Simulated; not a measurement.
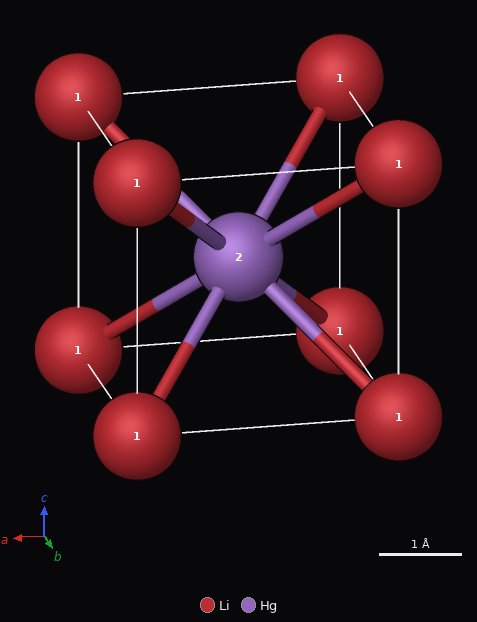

The structure (ball-and-stick view of the cell of the calculation, seen at an oblique angle; atoms are numbered from 1 in the order of the input). An atom can appear more than once, as a periodic image.

Single-point calculation of LiHg

- system: LiHg (2 atoms in the cell)
- method: DFT, PBE, plane waves, PAW, no spin polarisation

The structure derives from an entry of the Crystallography Open Database. Figures and captions count atoms from 1; the log counts them from 0 in places.

## What the program printed
```
Engine: dft, aarch64-unknown-linux-gnu
Pseudopotentials: kind: paw
Pseudopotential: Li, paw, valence charge 3, recommended cutoff 420 eV (normal), Li.paw
Pseudopotential: Hg, paw, valence charge 20, recommended cutoff 420 eV (normal), Hg.paw
Functional definition: PBE
  parameter kappa = 0.804
  parameter beta = 0.06672455060314922
  exchange = pbe_x(kappa = kappa, mu = beta*pi^2/3)
  correlation = pbe_c(beta = beta)
Crystal: 2 atoms, lattice volume = 35.514 Å³
Basis set: ecut = 600 eV, 1213 PW (Γ), exchange–correlation on 54×54×54 points (8 copies of the dense FFT grid, shifted against one another)
Bands: 16, of which v1, the nominal top of the filled ones, is band 12 counted from 1 (11 counted from 0)
Symmetry: 48 space group operations
Space group: Pm-3m (ITA 221), of the structure as read, at distance tolerance 3.3e-5 Å
k-points: 56 of 1000
Non-local potential: Li, projectors of the file, l = 0: 3, l = 1: 2, l = 2: 1
Non-local potential: Hg, projectors of the file, l = 0: 3, l = 1: 2, l = 2: 2, l = 3: 1
PAW form: soft (Blöchl's): semilocal exchange-correlation on the pseudo side does not see the compensation charge
PAW one-centre angular grid: Li, 110 points (default); XC on 64 Gauss nodes
PAW one-centre angular grid: Hg, 590 points (default); XC on 64 Gauss nodes
Initial density: superposition of atomic densities (neutral atoms: chi_scale 0, normalization atom), corrected by the library's trained network
Initial wavefunctions: pseudopotential atomic-orbital guess
Functional: x = pbe(κ = 0.804, μ = 0.2195149727645171), c = pbe(β = 0.06672455060314922)
SCF iter   1: F=—  HF=-14018.914989 eV  |F-HF|=—  |Δ(HF+E_count)|=         —  Δρ=1.25e-3  dr2=3.84e-4  ethr=1.77e-3  ⟨swp⟩=5.9  Hψ=4303  notcnv=0
preconditioner: auto → none  [insulator: Δε(μ)=0.263 eV  Ē_g=12.897 eV  σ=0.050 eV  W_gap=0.75  n_scr=6 (ndim 8)  ℏωp=22.5 eV  f_vac=0.000  D(μ)=0.87/eV (n_scr^D=6)  ε∞_Penn≈4.0]
SCF iter   2: F=—  HF=-14018.915418 eV  |F-HF|=—  |Δ(HF+E_count)|=   4.29e-4  Δρ=6.19e-4  dr2=5.45e-5  ethr=1.67e-6  ⟨swp⟩=3.0  Hψ=2040  notcnv=0
SCF iter   3: F=—  HF=-14018.915429 eV  |F-HF|=—  |Δ(HF+E_count)|=   1.06e-5  Δρ=3.12e-4  dr2=1.19e-5  ethr=2.37e-7  ⟨swp⟩=2.0  Hψ=1280  notcnv=0
SCF iter   4: F=—  HF=-14018.915435 eV  |F-HF|=—  |Δ(HF+E_count)|=   6.12e-6  Δρ=1.08e-4  dr2=1.70e-6  ethr=5.16e-8  ⟨swp⟩=1.5  Hψ=939  notcnv=0
iter 5 did not close the SCF: its close was put off for the readings that it lacked (scf_convergence_deferred on its scf_iter line)
SCF iter   5: F=-14018.915436 eV  HF=-14018.915436 eV  |F-HF|=8.35e-9  |Δ(HF+E_count)|=   7.31e-7  Δρ=1.81e-5  dr2=5.59e-8  ethr=7.40e-9  ⟨swp⟩=2.6  Hψ=1284  notcnv=0
SCF iter   6: F=-14018.915436 eV  HF=-14018.915436 eV  |F-HF|=1.27e-10  |Δ(HF+E_count)|=   1.93e-8  Δρ=1.59e-6  dr2=4.74e-10  ethr=2.43e-10  ⟨swp⟩=6.1  Hψ=4831  notcnv=0
SCF 1 converged in 6 iterations: F = -14018.915436 eV  dr2 = 4.74e-10
  greatest PAW one-centre occupation: 1.000 electrons in one spin orbital (limit 2), on the Hg atom at site 1 (counted from 0), in its partial waves of l = 0
```

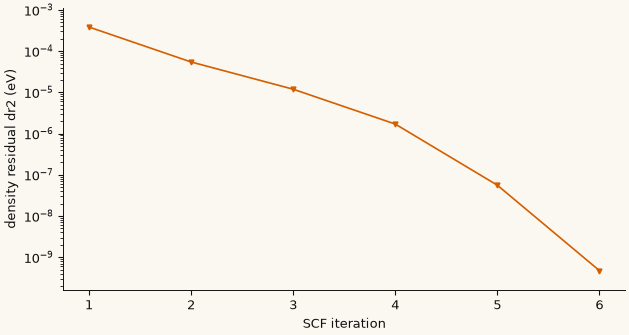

Convergence of the self-consistent field: density residual dr2 against the SCF iteration. The residual falls at every step.

```
SCF converged after 6 iterations
Free energy (F): -14018.915436 eV
Harris-Foulkes:  -14018.915436 eV  (|F-HF|=1.27e-10)
Internal energy: -14018.914341 eV  (E = F + TS)
E sigma→0 (E₀):  -14018.914889 eV
Entropy (-TS):   -0.001094 eV (-0.547 meV/atom)
Fermi energy:    11.325662 eV
--- Per-component energies (eV) ---
  E_band       = -530.004188
  E_kinetic    = 626.744293
  E_local      = -3003.670327  (includes V_loc(G=0)·N_el)
  E_nonlocal   = 37.321292
  E_hartree    = 1270.389210
  E_xc         = -232.380055
  E_vxc        = -277.777115  (∫ρ·V_xc dr)
  E_paw        = -9964.681191  (= ΣΔE_a)
  E_vpaw       = -453.401941  (= ΣTr[D̂ρ^β])
  E_aug_tail   = 0.000165  (compensation charges beyond the density's cutoff)
  E_ewald      = -2752.637729
  E_smearing   = -0.001094  (= −TS)
  E_closure    = -0.000000  (closes the sum)
  Σ components = -14018.915436   (vs F -14018.915436, Δ=0.00e0)
--- Forces (eV/Å), atoms counted from 1 ---
  atom   1  Li    -0.00000000     0.00000000     0.00000000
  atom   2  Hg     0.00000000     0.00000000     0.00000000
  max |Σ_I F_I| component: 1.33e-28 eV/Å
--- Stress (GPa, compression-positive) ---
        1.419202      -0.000000       0.000000
        0.000000       1.419202       0.000000
        0.000000      -0.000000       1.419202
  P = ⅓ Tr σ = 1.4192 GPa (14.192 kbar)
--- Band table (eV; the first three rows and the last of 56) ---
  k-point 0: bands = ["-104.0861", "-52.5002", "-52.5002", "-52.5002", "-35.0977", "3.0259", "3.3098", "3.3098", "4.4980", "4.4980", "4.4980", "16.4128", "16.4128", "16.4128", "21.5256", "21.5256"]
  k-point 1: bands = ["-104.0861", "-52.5015", "-52.5001", "-52.5001", "-35.0974", "3.1343", "3.3214", "3.4038", "4.4538", "4.4538", "4.5019", "15.4340", "16.6235", "16.6235", "21.4996", "22.0602"]
  k-point 2: bands = ["-104.0860", "-52.5050", "-52.4998", "-52.4998", "-35.0966", "3.2491", "3.3520", "3.8810", "4.3410", "4.3410", "4.5120", "13.5563", "17.2338", "17.2338", "21.4266", "22.0938"]
  k-point 55: bands = ["-104.0853", "-52.5120", "-52.5120", "-52.5120", "-35.0889", "3.4220", "3.4220", "3.4220", "4.9669", "4.9669", "12.3622", "13.6877", "13.6877", "13.6877", "16.4316", "16.4316"]
```

## File rho_z.tsv
```
# z_ang	rho[e/angstrom^3]
# format = dft-planar-average/11
# lattice	3.287001206	0.000000000	0.000000000
# lattice	0.000000000	3.287001206	0.000000000
# lattice	0.000000000	0.000000000	3.287001206
# sites	2
# site	3	0.000000000	0.000000000	0.000000000
# site	80	1.643500603	1.643500603	1.643500603
0.000000	3.926052e-1
0.121741	3.566894e-1
0.243482	2.728718e-1
0.365222	1.932936e-1
0.486963	1.570530e-1
0.608704	1.707674e-1
0.730445	2.242349e-1
0.852185	3.274151e-1
0.973926	4.988518e-1
1.095667	7.381938e-1
1.217408	1.024201e0
1.339149	1.316808e0
1.460889	1.562282e0
1.582630	1.704067e0
1.704371	1.704067e0
1.826112	1.562282e0
1.947853	1.316808e0
2.069593	1.024201e0
2.191334	7.381938e-1
2.313075	4.988518e-1
2.434816	3.274151e-1
2.556556	2.242349e-1
2.678297	1.707674e-1
2.800038	1.570530e-1
2.921779	1.932936e-1
3.043520	2.728718e-1
3.165260	3.566894e-1
```

## File v_z.tsv
```
# z_ang	v_es[eV]	v_tot[eV]
# format = dft-planar-average/11
# xc	pbe
# density_cutoff_ev	2400
# datasets	Li=:simpson_from_first_knot:soft	Hg=:simpson_from_first_knot:soft
# lattice	3.287001206	0.000000000	0.000000000
# lattice	0.000000000	3.287001206	0.000000000
# lattice	0.000000000	0.000000000	3.287001206
# sites	2
# site	3	0.000000000	0.000000000	0.000000000
# site	80	1.643500603	1.643500603	1.643500603
0.000000	8.454744e0	4.241667e-1
0.121741	8.591820e0	6.134082e-1
0.243482	8.947222e0	1.050491e0
0.365222	9.383544e0	1.486400e0
0.486963	9.745255e0	1.710121e0
0.608704	9.825247e0	1.450262e0
0.730445	9.249198e0	3.441127e-1
0.852185	7.864161e0	-1.782558e0
0.973926	6.056573e0	-4.374415e0
1.095667	4.253164e0	-6.913119e0
1.217408	2.715588e0	-9.130948e0
1.339149	1.576701e0	-1.082909e1
1.460889	8.499326e-1	-1.195471e1
1.582630	5.021190e-1	-1.250809e1
1.704371	5.021190e-1	-1.250809e1
1.826112	8.499326e-1	-1.195471e1
1.947853	1.576701e0	-1.082909e1
2.069593	2.715588e0	-9.130948e0
2.191334	4.253164e0	-6.913119e0
2.313075	6.056573e0	-4.374415e0
2.434816	7.864161e0	-1.782558e0
2.556556	9.249198e0	3.441127e-1
2.678297	9.825247e0	1.450262e0
2.800038	9.745255e0	1.710121e0
2.921779	9.383544e0	1.486400e0
3.043520	8.947222e0	1.050491e0
3.165260	8.591820e0	6.134082e-1
```

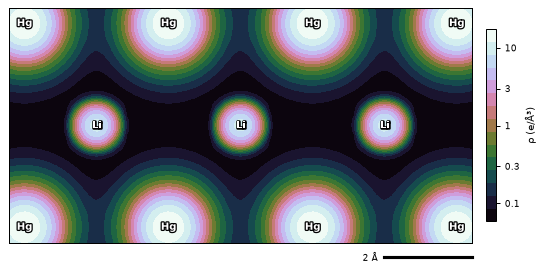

Valence charge density (pseudo) on the (11̄0) plane of the conventional cell. The section cuts through Li and Hg sites. Li–Hg (2.85 Å): ρ is about 0.18 e/Å³ halfway. Away from the nuclei the density in this plane falls to 0.06 e/Å³ at its lowest. The fields are those of the smooth PAW valence density.

The run was set up as follows.

## Input
```yaml
crystal:
  lattice:
    - [3.2870012062, 0.0, 0.0]
    - [0.0, 3.2870012062, 0.0]
    - [0.0, 0.0, 3.2870012062]
  atoms:
    - { symbol: Li, position: [0.0, 0.0, 0.0] }
    - { symbol: Hg, position: [0.5, 0.5, 0.5] }
basis:
  ecutwfc: "600 eV"
  ecutrho_ratio: 4
kpoints:
  mp_grid: { grid: [10, 10, 10] }
hamiltonian:
  xc: pbe
scf:
  occupations: { method: gaussian, width: 0.05 }
output:
  forces: true
  stress: true
  write_density: true
  write_potential: true
  elf: true
  volumetric_format: npy
```

Launch command:
```bash
dft run input.yaml --threads 4 --pin off --max-ram 9216MiB --backend cpu --events-out ev --progress --plain --runs-dir out
```

## Results in brief

- outcome: converged
- space group (tolerance 0.01 Å): Pm-3m (221)
- electrons treated: 23
- free energy: −14018.9154 eV
- Fermi energy: 11.326 eV
- pressure: 1.42 GPa
- largest force (length of the vector): under 0.001 eV/Å
- hardware: 4 threads of Arm Neoverse V2, 112 GiB of memory available, shared host
- wall time: 1 s (CPU time 3.5 s)
- peak memory: 0.36 GiB

## Remarks

Settings chosen away from the usual ones: basis.ecutwfc = "600 eV". Spin–orbit coupling is left out, which matters for Hg.
